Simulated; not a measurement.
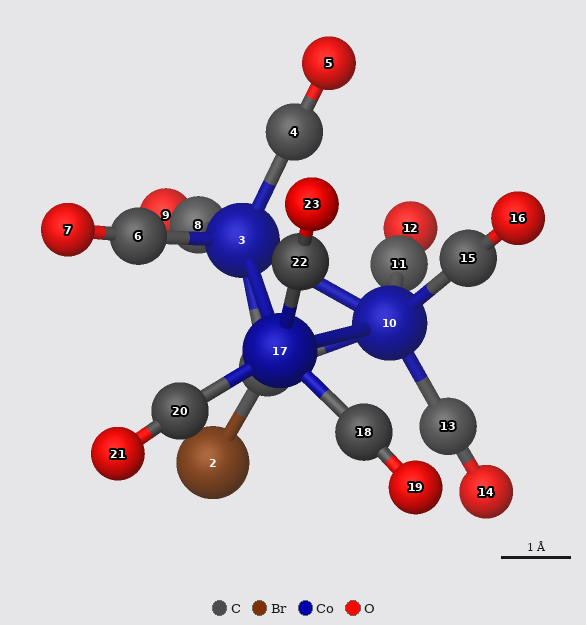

Figure 1. The input geometry (ball-and-stick view, seen at an oblique angle; atoms are numbered from 1 in the order of the input). Sticks mark near contacts.

# Run report: C$_{10}$BrCo$_{3}$O$_{9}$, molecular dynamics (part 1 of 3)

- system: C$_{10}$BrCo$_{3}$O$_{9}$ (Co3(CO)9(mu3-CBr))
- method: RKS revPBE/6-31G*

The geometry comes from this level: PBE-D4/def2-SVP. Figures and captions count atoms from 1; the log counts them from 0 in places.

## The input
```yaml
crystal:
  periodic: [false, false, false]
  atoms:
    - {symbol: C, position_ang: [-0.660272, -1.013741, -0.396863]}
    - {symbol: Br, position_ang: [-1.635442, -2.512293, -0.982843]}
    - {symbol: Co, position_ang: [1.171857, -0.805568, 0.038796]}
    - {symbol: C, position_ang: [2.295819, 0.273178, 0.968688]}
    - {symbol: O, position_ang: [2.998217, 0.954846, 1.583444]}
    - {symbol: C, position_ang: [1.958938, -0.854356, -1.533611]}
    - {symbol: O, position_ang: [2.534732, -0.943893, -2.535489]}
    - {symbol: C, position_ang: [1.513121, -2.469638, 0.581008]}
    - {symbol: O, position_ang: [1.759924, -3.560471, 0.871743]}
    - {symbol: Co, position_ang: [-0.847339, 0.078210, 1.140095]}
    - {symbol: C, position_ang: [-0.264253, -0.960557, 2.434463]}
    - {symbol: O, position_ang: [0.048302, -1.622872, 3.332775]}
    - {symbol: C, position_ang: [-2.602546, -0.106473, 1.394375]}
    - {symbol: O, position_ang: [-3.726382, -0.272335, 1.606110]}
    - {symbol: C, position_ang: [-0.411348, 1.720802, 1.775480]}
    - {symbol: O, position_ang: [-0.146861, 2.778365, 2.159607]}
    - {symbol: Co, position_ang: [-0.358740, 0.675385, -1.200063]}
    - {symbol: C, position_ang: [-1.917177, 1.474354, -1.035009]}
    - {symbol: O, position_ang: [-2.937807, 2.023024, -1.010757]}
    - {symbol: C, position_ang: [-0.467629, 0.187347, -2.911679]}
    - {symbol: O, position_ang: [-0.601802, -0.106574, -4.021167]}
    - {symbol: C, position_ang: [0.776404, 2.089561, -1.144608]}
    - {symbol: O, position_ang: [1.520294, 2.973689, -1.114485]}
basis:
  gaussian: {orbitals: "6-31G*"}
hamiltonian: {xc: {name: revPBE}}
md: {timestep: 0.5 fs, n_steps: 25, ensemble: nvt_nose_hoover, temperature: 500, initial_velocities: maxwell_boltzmann, seed: 928}
scf: {omitted_lower_state_checks: [starts]}
```

Run on 2 CPU threads, shared host.

Run as:
```bash
dft run in.yaml --threads 2 --pin off --events-out ev --progress --plain --max-ram 22528MiB --backend cuda --devices 0, --max-vram 18GiB
```

## Log
```
Functional definition: revPBE
  name "revPBE"
  cite "Zhang & Yang, Phys. Rev. Lett. 80, 890 (1998) doi:10.1103/PhysRevLett.80.890"
  cite "Perdew, Burke & Ernzerhof, Phys. Rev. Lett. 77, 3865 (1996) doi:10.1103/PhysRevLett.77.3865"
  parameter kappa = 1.245
  parameter beta = 0.06672455060314922
  exchange = pbe_x(kappa = kappa, mu = beta*pi^2/3)
  correlation = pbe_c(beta = beta)
these checks for a lower state are left out or cut short: starts
4287 factors; their error is unknown
mean field evaluation 1: about -211669.6108 eV, gradient 9.2e1 eV
mean field evaluation 2: about -211537.7268 eV, gradient 3.4e2 eV
mean field evaluation 4: about -211669.0085 eV, gradient 1.2e2 eV
mean field evaluation 8: about -211686.1140 eV, gradient 2.7e-1 eV
mean field -211686.11413121 eV, -7779.3212083201 hartree, gradient 2.1e-5 eV, S^2 0.000000; 0 other end points of the search recorded, 0 dependent functions left out
the calculation of the forces begins
reference -211686.11424592 eV, -7779.3212125357 hartree; 124, 124 occupied and 304, 304 virtual orbitals, 4287 factors
md step     0: t =     0.00 fs  T =   500.0 K  F+E_penalty+E_count = -211686.11413121 eV  E_kin = 1.357230 eV  conserved = -211684.75690122 eV  (62 SCF iters)
these checks for a lower state are left out or cut short: starts, cluster_reference, orbital_swaps, neighbouring_geometries, increment
4287 factors; their error is unknown
mean field evaluation 16: about -211686.0772 eV, gradient 8.6e-5 eV
mean field -211686.07722114 eV, -7779.3198519004 hartree, gradient 2.0e-5 eV, S^2 0.000000; 0 other end points of the search recorded, 0 dependent functions left out
the calculation of the forces begins
reference -211686.07733588 eV, -7779.3198561170 hartree; 124, 124 occupied and 304, 304 virtual orbitals, 4287 factors
md step     1: t =     0.50 fs  T =   486.5 K  F+E_penalty+E_count = -211686.07722114 eV  E_kin = 1.320612 eV  conserved = -211684.75660972 eV  (46 SCF iters)
[... from here on the SCF iterations and repeated set-up lines of each step are left out, up to the last step ...]
md step     2: t =     1.00 fs  T =   466.0 K  F+E_penalty+E_count = -211686.02114979 eV  E_kin = 1.265046 eV  conserved = -211684.75610571 eV  (46 SCF iters)
md step     3: t =     1.50 fs  T =   441.6 K  F+E_penalty+E_count = -211685.95417752 eV  E_kin = 1.198728 eV  conserved = -211684.75545800 eV  (44 SCF iters)
md step     4: t =     2.00 fs  T =   417.0 K  F+E_penalty+E_count = -211685.88672381 eV  E_kin = 1.131962 eV  conserved = -211684.75478269 eV  (45 SCF iters)
md step     5: t =     2.50 fs  T =   396.2 K  F+E_penalty+E_count = -211685.82953013 eV  E_kin = 1.075350 eV  conserved = -211684.75422196 eV  (45 SCF iters)
md step     6: t =     3.00 fs  T =   382.3 K  F+E_penalty+E_count = -211685.79145823 eV  E_kin = 1.037626 eV  conserved = -211684.75390515 eV  (44 SCF iters)
md step     7: t =     3.50 fs  T =   377.1 K  F+E_penalty+E_count = -211685.77748817 eV  E_kin = 1.023691 eV  conserved = -211684.75391256 eV  (45 SCF iters)
md step     8: t =     4.00 fs  T =   380.7 K  F+E_penalty+E_count = -211685.78751053 eV  E_kin = 1.033435 eV  conserved = -211684.75424550 eV  (45 SCF iters)
md step     9: t =     4.50 fs  T =   391.1 K  F+E_penalty+E_count = -211685.81632918 eV  E_kin = 1.061750 eV  conserved = -211684.75481816 eV  (45 SCF iters)
md step    10: t =     5.00 fs  T =   405.1 K  F+E_penalty+E_count = -211685.85492341 eV  E_kin = 1.099747 eV  conserved = -211684.75549748 eV  (45 SCF iters)
md step    11: t =     5.50 fs  T =   418.8 K  F+E_penalty+E_count = -211685.89253448 eV  E_kin = 1.136818 eV  conserved = -211684.75613280 eV  (45 SCF iters)
md step    12: t =     6.00 fs  T =   428.4 K  F+E_penalty+E_count = -211685.91898832 eV  E_kin = 1.162912 eV  conserved = -211684.75660093 eV  (45 SCF iters)
md step    13: t =     6.50 fs  T =   431.2 K  F+E_penalty+E_count = -211685.92662039 eV  E_kin = 1.170430 eV  conserved = -211684.75683250 eV  (46 SCF iters)
md step    14: t =     7.00 fs  T =   425.6 K  F+E_penalty+E_count = -211685.91141151 eV  E_kin = 1.155366 eV  conserved = -211684.75681353 eV  (46 SCF iters)
md step    15: t =     7.50 fs  T =   411.7 K  F+E_penalty+E_count = -211685.87325305 eV  E_kin = 1.117575 eV  conserved = -211684.75657718 eV  (44 SCF iters)
md step    16: t =     8.00 fs  T =   390.6 K  F+E_penalty+E_count = -211685.81548138 eV  E_kin = 1.060330 eV  conserved = -211684.75618659 eV  (45 SCF iters)
md step    17: t =     8.50 fs  T =   364.5 K  F+E_penalty+E_count = -211685.74394514 eV  E_kin = 0.989405 eV  conserved = -211684.75571356 eV  (45 SCF iters)
md step    18: t =     9.00 fs  T =   336.0 K  F+E_penalty+E_count = -211685.66589006 eV  E_kin = 0.911978 eV  conserved = -211684.75522756 eV  (45 SCF iters)
md step    19: t =     9.50 fs  T =   307.8 K  F+E_penalty+E_count = -211685.58886652 eV  E_kin = 0.835540 eV  conserved = -211684.75478647 eV  (45 SCF iters)
md step    20: t =    10.00 fs  T =   282.6 K  F+E_penalty+E_count = -211685.51979904 eV  E_kin = 0.766975 eV  conserved = -211684.75443220 eV  (45 SCF iters)
md step    21: t =    10.50 fs  T =   262.2 K  F+E_penalty+E_count = -211685.46428583 eV  E_kin = 0.711854 eV  conserved = -211684.75419216 eV  (45 SCF iters)
md step    22: t =    11.00 fs  T =   248.3 K  F+E_penalty+E_count = -211685.42613711 eV  E_kin = 0.673978 eV  conserved = -211684.75407978 eV  (45 SCF iters)
md step    23: t =    11.50 fs  T =   241.3 K  F+E_penalty+E_count = -211685.40714011 eV  E_kin = 0.655133 eV  conserved = -211684.75409709 eV  (45 SCF iters)
md step    24: t =    12.00 fs  T =   241.3 K  F+E_penalty+E_count = -211685.40701883 eV  E_kin = 0.655056 eV  conserved = -211684.75423733 eV  (45 SCF iters)
these checks for a lower state are left out or cut short: starts, cluster_reference, orbital_swaps, neighbouring_geometries, increment
4287 factors; their error is unknown
mean field -211685.42355211 eV, -7779.2958300065 hartree, gradient 2.6e-5 eV, S^2 0.000000; 0 other end points of the search recorded, 0 dependent functions left out
the calculation of the forces begins
reference -211685.42366605 eV, -7779.2958341936 hartree; 124, 124 occupied and 304, 304 virtual orbitals, 4287 factors
these checks for a lower state are left out or cut short: starts
4287 factors; their error is unknown
mean field -211685.42355211 eV, -7779.2958300065 hartree, gradient 2.6e-5 eV, S^2 0.000000; 0 other end points of the search recorded, 0 dependent functions left out
the calculation of the forces begins
reference -211685.42366605 eV, -7779.2958341936 hartree; 124, 124 occupied and 304, 304 virtual orbitals, 4287 factors
md step    25: t =    12.50 fs  T =   247.4 K  F+E_penalty+E_count = -211685.42355211 eV  E_kin = 0.671549 eV  conserved = -211684.75448246 eV  (19 SCF iters)
```

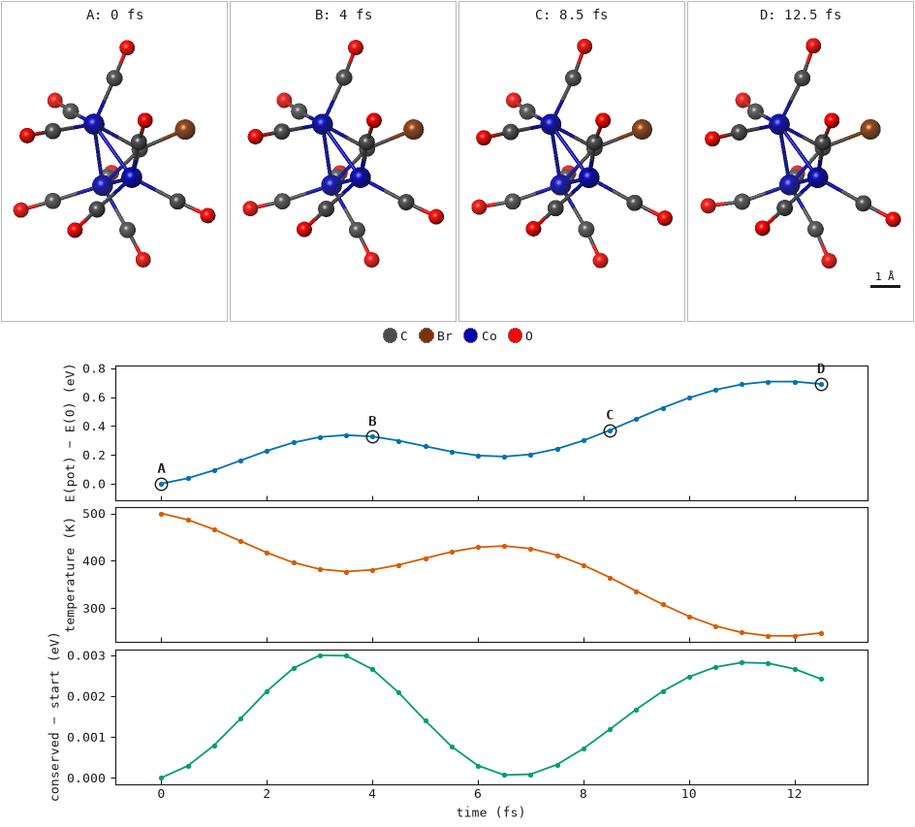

Figure 2. Frames of the molecular dynamics (ball-and-stick, seen at a tilt) above the curves, on which the letters mark them. The trajectory kept here has 26 frames over 12.5 fs. The temperature starts at 500 K, ranges from 241 to 500 K and averages 322 K over the second half. The potential energy ends 0.691 eV above its first value. The conserved quantity stays within 0.003 eV. After an unweighted best fit of the last frame on the first, the root-mean-square displacement is 0.08 Å, and O23 has moved furthest (0.15 Å).

```
Total energy: -211685.42366605 eV, -7779.2958341936 hartree
Atom 0 at    -0.543454    -0.997754    -0.404793 Å, force    -1.944031    -0.886037     0.272289 eV/Å
Atom 1 at    -1.609961    -2.499736    -0.995930 Å, force     0.163470    -0.098058     0.026079 eV/Å
Atom 2 at     1.191984    -0.781382     0.025058 Å, force     0.836750    -0.362907     1.214120 eV/Å
Atom 3 at     2.278206     0.316299     1.069739 Å, force    -0.123764    -0.546278    -0.873356 eV/Å
Atom 4 at     2.964404     1.068415     1.621235 Å, force     0.111129     0.145506     0.317508 eV/Å
Atom 5 at     1.993957    -0.818570    -1.525300 Å, force    -0.340664     0.035351     0.621060 eV/Å
Atom 6 at     2.481486    -0.986599    -2.560659 Å, force     0.567117    -0.071708    -0.867077 eV/Å
Atom 7 at     1.465466    -2.507438     0.529120 Å, force     1.529693    -2.780658     1.051627 eV/Å
Atom 8 at     1.789136    -3.622335     0.843145 Å, force    -1.195435     3.427797    -1.096519 eV/Å
Atom 9 at    -0.839848     0.090914     1.174790 Å, force    -0.244207    -1.015242    -1.636908 eV/Å
Atom 10 at    -0.202614    -0.908654     2.435649 Å, force    -0.561997    -0.553045     0.421027 eV/Å
Atom 11 at     0.027833    -1.633513     3.320901 Å, force     0.310857     0.026984     0.172545 eV/Å
Atom 12 at    -2.628086    -0.038784     1.410934 Å, force    -0.449559    -0.509587     0.103776 eV/Å
Atom 13 at    -3.778808    -0.148273     1.600177 Å, force     0.849459     0.192015    -0.076563 eV/Å
Atom 14 at    -0.428319     1.651038     1.776643 Å, force     0.335703     1.717613     0.827942 eV/Å
Atom 15 at    -0.143266     2.696745     2.210183 Å, force    -0.018374     0.028262    -0.024502 eV/Å
Atom 16 at    -0.372793     0.637342    -1.210984 Å, force    -1.148226     0.483066     0.337379 eV/Å
Atom 17 at    -1.958873     1.415407    -1.072036 Å, force    -1.501352     1.254155     0.461728 eV/Å
Atom 18 at    -2.952420     2.061043    -1.011153 Å, force     1.629146    -1.176634    -0.293577 eV/Å
Atom 19 at    -0.536256     0.163414    -2.884281 Å, force     0.309151    -0.906085    -4.923840 eV/Å
Atom 20 at    -0.608261    -0.091765    -4.070653 Å, force     0.046844     0.880493     4.323787 eV/Å
Atom 21 at     0.676781     2.052651    -1.103697 Å, force     2.377830     1.653515    -0.540667 eV/Å
Atom 22 at     1.569548     2.831256    -1.127881 Å, force    -1.539538    -0.938520     0.182143 eV/Å
Dipole moment:     0.083647    -0.004075     0.076614 e Å
Checks for a lower state left out: starts
```

## Trajectory as extended XYZ (Å, eV, eV/Å), 21 of the 26 frames kept, from step=0 to step=25
```
23
Properties=species:S:1:pos:R:3:forces:R:3 step=0 time_fs=0.0 energy=-211686.11413 temperature=500.0
C    -0.6603   -1.0137   -0.3969    0.2684   0.4118   0.1611
Br   -1.6354   -2.5123   -0.9828   -0.2854  -0.4370  -0.1709
Co    1.1719   -0.8056    0.0388   -0.0582   0.0267  -0.0552
C     2.2958    0.2732    0.9687   -0.4281  -0.6188  -0.4961
O     2.9982    0.9548    1.5834    0.5392   0.5180   0.4800
C     1.9589   -0.8544   -1.5336   -0.3610   0.0594   0.7721
O     2.5347   -0.9439   -2.5355    0.4638  -0.0869  -0.7509
C     1.5131   -2.4696    0.5810   -0.1479   0.8208  -0.1862
O     1.7599   -3.5605    0.8717    0.2071  -0.8315   0.1982
Co   -0.8473    0.0782    1.1401    0.0557  -0.0533  -0.0365
C    -0.2643   -0.9606    2.4345   -0.2572   0.5341  -0.6142
O     0.0483   -1.6229    3.3328    0.2133  -0.4934   0.7044
C    -2.6025   -0.1065    1.3944    0.8273   0.1645  -0.1358
O    -3.7264   -0.2723    1.6061   -0.8484  -0.1395   0.1871
C    -0.4113    1.7208    1.7755   -0.2881  -0.8354  -0.1776
O    -0.1469    2.7784    2.1596    0.1946   0.8158   0.2931
Co   -0.3587    0.6754   -1.2001   -0.0361  -0.0342   0.0694
C    -1.9172    1.4744   -1.0350    0.7742  -0.3543  -0.0633
O    -2.9378    2.0230   -1.0108   -0.7746   0.4315  -0.0128
C    -0.4676    0.1873   -2.9117    0.1268   0.2521   0.8073
O    -0.6018   -0.1066   -4.0212   -0.1255  -0.2057  -0.8463
C     0.7764    2.0896   -1.1446   -0.6360  -0.6214  -0.1417
O     1.5203    2.9737   -1.1145    0.5762   0.6767   0.0149
23
Properties=species:S:1:pos:R:3:forces:R:3 step=1 time_fs=0.5 energy=-211686.07722 temperature=486.5
C    -0.6538   -1.0128   -0.3976    0.1563   0.3803   0.1641
Br   -1.6344   -2.5117   -0.9833   -0.2669  -0.4264  -0.1634
Co    1.1725   -0.8045    0.0380    0.0009  -0.0389   0.0261
C     2.2942    0.2748    0.9729   -0.3631  -0.5838  -0.4674
O     2.9974    0.9598    1.5852    0.4642   0.4561   0.4242
C     1.9597   -0.8528   -1.5322   -0.2996   0.0528   0.6570
O     2.5327   -0.9457   -2.5369    0.4073  -0.0751  -0.6526
C     1.5118   -2.4766    0.5801   -0.3111   1.6562  -0.3986
O     1.7604   -3.5595    0.8698    0.3694  -1.5782   0.3922
Co   -0.8470    0.0789    1.1418    0.0453  -0.0827  -0.0973
C    -0.2610   -0.9584    2.4345   -0.3105   0.5677  -0.6673
O     0.0471   -1.6230    3.3317    0.2513  -0.5464   0.7758
C    -2.6048   -0.1035    1.3952    1.0062   0.1642  -0.1668
O    -3.7279   -0.2674    1.6057   -0.9873  -0.1525   0.2136
C    -0.4115    1.7191    1.7756   -0.3561  -1.0841  -0.2661
O    -0.1472    2.7732    2.1609    0.2708   1.1132   0.4013
Co   -0.3590    0.6738   -1.2005   -0.1132   0.0019   0.0349
C    -1.9216    1.4731   -1.0366    1.2059  -0.5775  -0.0722
O    -2.9367    2.0237   -1.0107   -1.1455   0.6292  -0.0057
C    -0.4718    0.1844   -2.9173    0.2901   0.5661   1.9522
O    -0.6013   -0.1047   -4.0181   -0.2614  -0.4953  -1.9301
C     0.7741    2.0903   -1.1421   -0.9898  -1.0527  -0.1941
O     1.5206    2.9659   -1.1152    0.9367   1.1059   0.0404
```

Timing: the run behind this (23 atoms in its input) needed 2.6 min of wall time on one NVIDIA H100 GPU, with 2 threads of AMD EPYC 7R13. The machine and GPU were shared, and the program was a development build.
